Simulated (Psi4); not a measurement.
# HI (hydrogen iodide) at HSE06/def2-TZVPPD (core potential)

Aim: the vertical electron affinity of HI (hydrogen iodide) at HSE06/def2-TZVPPD (core potential), from 2 runs. 

The results are computed with Psi4 1.11.

2 further runs of the same task are left out: 2 set aside as unsound or not needed.

**Experimental background.**

NIST CCCBDB quotes, for the gas: dipole moment 0.45 D.

The runs below are set against these values where they give the same quantity.

**1. The structure to begin with**

The species is HI (2 atoms), meant as a singlet with charge 0. SMILES: `I`. Geometry: relaxed at PBE0-D4/def2-TZVP.

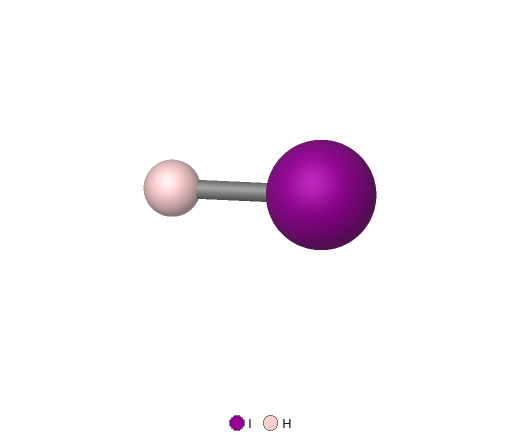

The structure, seen from a chosen angle (iodine purple, hydrogen pink).

**2. The energy at HSE06/def2-TZVPPD (core potential)**

Contents of input.json:

```json
{
  "schema_name": "qcschema_input",
  "schema_version": 1,
  "molecule": {
    "schema_name": "qcschema_molecule",
    "schema_version": 2,
    "symbols": ["I", "H"],
    "geometry": [-1.2923837, 0.46449468, -0.65422318, 1.2923837, -0.46449468, 0.65422318],
    "molecular_charge": 0,
    "molecular_multiplicity": 1,
    "fix_symmetry": "c1"
  },
  "driver": "energy",
  "model": {
    "method": "hse06",
    "basis": "def2-TZVPPD"
  },
  "keywords": {
    "puream": true,
    "e_convergence": 1e-09,
    "d_convergence": 1e-08,
    "scf_type": "pk",
    "dft_radial_points": 99,
    "dft_spherical_points": 590,
    "scf_properties": ["LOWDIN_CHARGES", "MAYER_INDICES", "DIPOLE"]
  }
}
```

On the command line:

```console
$ psi4 --qcschema input.json -n 1 --memory 1600MB
```

stdout:

```text
[...]
    !!!  WARNING: ECP capability is in beta. Please check occupations closely.  !!!
[...]
  Running in c1 symmetry.
[...]
  Nuclear repulsion =    8.217251165212911
[...]
  Multiplicity = 1
[...]
  Nalpha       = 13
  Nbeta        = 13
[...]
    Number of basis functions: 76
[...]
   @RKS iter   1:  -297.88683692813481   -1.82857e+00   1.28463e-02 ADIIS/DIIS
[...]
   @RKS iter  35:  -298.31707443434243    2.62560e-10   2.17649e-09 DIIS
[...]
    Orbital Energies [Eh]
    ---------------------
    Doubly Occupied:
       1A     -6.897932     2A     -4.912431     3A     -4.901219
       4A     -4.901219     5A     -1.939840     6A     -1.935251
       7A     -1.935251     8A     -1.925521     9A     -1.925521
      10A     -0.716204    11A     -0.407969    12A     -0.277118
      13A     -0.277118
[...]
  @RKS Final Energy:  -298.31707443434243
   => Energetics <=
    Nuclear Repulsion Energy =              8.2172511652129110
    One-Electron Energy =                -534.7500203133859031
    Two-Electron Energy =                 245.8146170404716599
    DFT Exchange-Correlation Energy =     -17.5989223266411443
    Empirical Dispersion Energy =           0.0000000000000000
    VV10 Nonlocal Energy =                  0.0000000000000000
    Total Energy =                       -298.3170744343424303
[...]
 Multipole Moments:
 ------------------------------------------------------------------------------------
     Multipole            Electronic (a.u.)      Nuclear  (a.u.)        Total (a.u.)
 ------------------------------------------------------------------------------------
 L = 1.  Multiply by 2.5417464519 to convert [e a0] to [Debye]
 Dipole X            :          0.0000000            0.0000000            0.0000000
 Dipole Y            :          0.0000000           -0.0000000            0.0000000
 Dipole Z            :         -2.2429255            2.4191337            0.1762082
 Magnitude           :                                                    0.1762082
[...]
```

The result, in JSON:

```text
{
 "driver": "energy",
 "model": {
  "method": "hse06",
  "basis": "def2-TZVPPD"
 },
 "success": true,
 "return_result": -298.31707443434243,
 "properties": {
  "calcinfo_nbasis": 76,
  "calcinfo_nmo": 76,
  "calcinfo_nalpha": 13,
  "calcinfo_nbeta": 13,
  "calcinfo_natom": 2,
  "nuclear_repulsion_energy": 8.217251165212911,
  "return_energy": -298.31707443434243,
  "scf_one_electron_energy": -534.7500203133859,
  "scf_two_electron_energy": 245.81461704047166,
  "scf_xc_energy": -17.598922326641144,
  "scf_dipole_moment": [2.9042744607472096e-09, 1.0617080157301844e-09, 0.17620824169738913],
  "scf_total_energy": -298.31707443434243,
  "scf_iterations": 35
 }
}
```

It took 32 s on 1 thread of AMD EPYC 7R43 (Zen 3), shared host; peak memory 0.52 GiB.

**3. The doublet anion: energy and gradient at UHSE06/def2-TZVPPD (core potential)**

Contents of hi.xyz:

```xyz
2
HI
I     -0.683900     0.245800    -0.346200
H      0.683900    -0.245800     0.346200
```

Contents of hi.py:

```python
import psi4

psi4.set_memory(1600000000)
psi4.set_num_threads(1)
psi4.core.set_output_file('psi4.out', False)

with open('hi.xyz') as f:
    atoms = ''.join(f.readlines()[2:])
m = psi4.geometry('-1 2\n' + atoms + 'symmetry c1\nno_reorient\nno_com')

psi4.set_options({
    'basis': 'def2-TZVPPD',
    'reference': 'uks',
    'puream': True,
    'e_convergence': 1e-09,
    'd_convergence': 1e-08,
    'scf_type': 'pk',
    'dft_radial_points': 99,
    'dft_spherical_points': 590,
    'maxiter': 200,
})

result, w = psi4.gradient("hse06", molecule=m, return_wfn=True)
psi4.oeprop(w, "DIPOLE", "LOWDIN_CHARGES", "WIBERG_LOWDIN_INDICES", title="HSE06")
print('gradient / Eh bohr^-1')
print(result.np.round(6))
print(f'energy = {w.energy():.10f} Eh')
for k, v in sorted(psi4.core.scalar_variables().items()):
    print(f'{k:45s} {v:18.10f}')
```

On the command line:

```console
$ python hi.py
```

psi4.out:

```text
[...]
    !!!  WARNING: ECP capability is in beta. Please check occupations closely.  !!!
[...]
  Running in c1 symmetry.
[...]
  Nuclear repulsion =    8.217251164594733
[...]
  Multiplicity = 2
[...]
  Nalpha       = 14
  Nbeta        = 13
[...]
    Number of basis functions: 76
[...]
   @UKS iter   1:  -297.65688291591266   -1.61364e+00   1.44407e-02 ADIIS/DIIS
[...]
   @UKS iter  23:  -298.29070732509155    2.79783e-10   2.10853e-09 DIIS
[...]
   @S^2 Observed:                7.528863721E-01
[...]
    Orbital Energies [Eh]
    ---------------------
    Alpha Occupied:
       1A     -6.682035     2A     -4.694506     3A     -4.686265
       4A     -4.686265     5A     -1.722532     6A     -1.718714
       7A     -1.718714     8A     -1.711751     9A     -1.711751
      10A     -0.506354    11A     -0.198895    12A     -0.077488
      13A     -0.077488    14A      0.098123
    Alpha Virtual:
      15A      0.118845    16A      0.131578    17A      0.131578
      18A      0.174705    19A      0.226625    20A      0.226625
      21A      0.239968    22A      0.239970    23A      0.287084
      24A      0.304094    25A      0.370493    26A      0.370493
[...]
  @UKS Final Energy:  -298.29070732509155
   => Energetics <=
    Nuclear Repulsion Energy =              8.2172511645947335
    One-Electron Energy =                -540.2576433502313193
    Two-Electron Energy =                 251.4970292535195426
    DFT Exchange-Correlation Energy =     -17.7473443929744690
    Empirical Dispersion Energy =           0.0000000000000000
    VV10 Nonlocal Energy =                  0.0000000000000000
    Total Energy =                       -298.2907073250915460
[...]
  -Total Gradient:
     Atom            X                  Y                   Z
    ------   -----------------  -----------------  -----------------
       1        0.056275313809    -0.020226703683     0.028487470887
       2       -0.056278351844     0.020226961365    -0.028488909768
[...]
 Multipole Moments:
 ------------------------------------------------------------------------------------
     Multipole            Electronic (a.u.)      Nuclear  (a.u.)        Total (a.u.)
 ------------------------------------------------------------------------------------
 L = 1.  Multiply by 2.5417464519 to convert [e a0] to [Debye]
 Dipole X            :         32.5782086          -31.0172087            1.5609999
 Dipole Y            :        -11.7089102           11.1478724           -0.5610378
 Dipole Z            :         16.4915570          -15.7013564            0.7902005
 Magnitude           :                                                    1.8373625
[...]
```

Standard output:

```text
gradient / Eh bohr^-1
[[ 0.056275 -0.020227  0.028487]
 [-0.056278  0.020227 -0.028489]]
energy = -298.2907073251 Eh
CURRENT ENERGY                                   -298.2907073251
CURRENT REFERENCE ENERGY                         -298.2907073251
DD SOLVATION ENERGY                                 0.0000000000
DFT FUNCTIONAL TOTAL ENERGY                      -298.2907073251
DFT TOTAL ENERGY                                 -298.2907073251
DFT VV10 ENERGY                                     0.0000000000
DFT XC ENERGY                                     -17.7473443930
GRID ELECTRONS ALPHA                               14.0000060830
GRID ELECTRONS BETA                                13.0000001175
GRID ELECTRONS TOTAL                               27.0000062005
NUCLEAR REPULSION ENERGY                            8.2172511646
ONE-ELECTRON ENERGY                              -540.2576433502
PCM POLARIZATION ENERGY                             0.0000000000
PE ENERGY                                           0.0000000000
SCF ITERATION ENERGY                             -298.2907073251
SCF ITERATIONS                                     23.0000000000
SCF TOTAL ENERGY                                 -298.2907073251
TWO-ELECTRON ENERGY                               251.4970292535
XC GRID RADIAL POINTS                              99.0000000000
XC GRID SPHERICAL POINTS                          590.0000000000
XC GRID TOTAL POINTS                           113182.0000000000
```

Wall time 32 s (1 thread of AMD EPYC 7R43 (Zen 3), shared host); peak memory 0.52 GiB.

**4. What came out**

At HSE06/def2-TZVPPD (core potential):

| quantity | value |
| --- | --- |
| singlet HI: total energy | -298.31707 Eh |
| singlet HI: dipole moment | 0.45 D |
| singlet HI: HOMO energy | -7.54 eV |
| singlet HI: LUMO energy | -1.31 eV |
| singlet HI: HOMO–LUMO gap | 6.23 eV |
| doublet anion: total energy | -298.29071 Eh |
| doublet anion: HOMO energy (highest over α and β) | 2.67 eV |
| doublet anion: LUMO energy (lowest over α and β) | 3.23 eV |
| doublet anion: ⟨S²⟩ | 0.753 |
| doublet anion: largest force on an atom | 3.406 eV/Å |
| vertical electron affinity (to the doublet anion) | -0.717 eV |

**Reading.** The anion lies 0.72 eV (16.5 kcal/mol) above the neutral: the electron isn't bound at this level, and such a value depends on the basis. At HSE06/def2-TZVPPD: The measured dipole moment is 0.45 D (NIST CCCBDB); the computed value is within 0.01 D. The HOMO (doublet anion) lies at positive energy, 2.67 eV; only total energies tell whether the electron is bound.
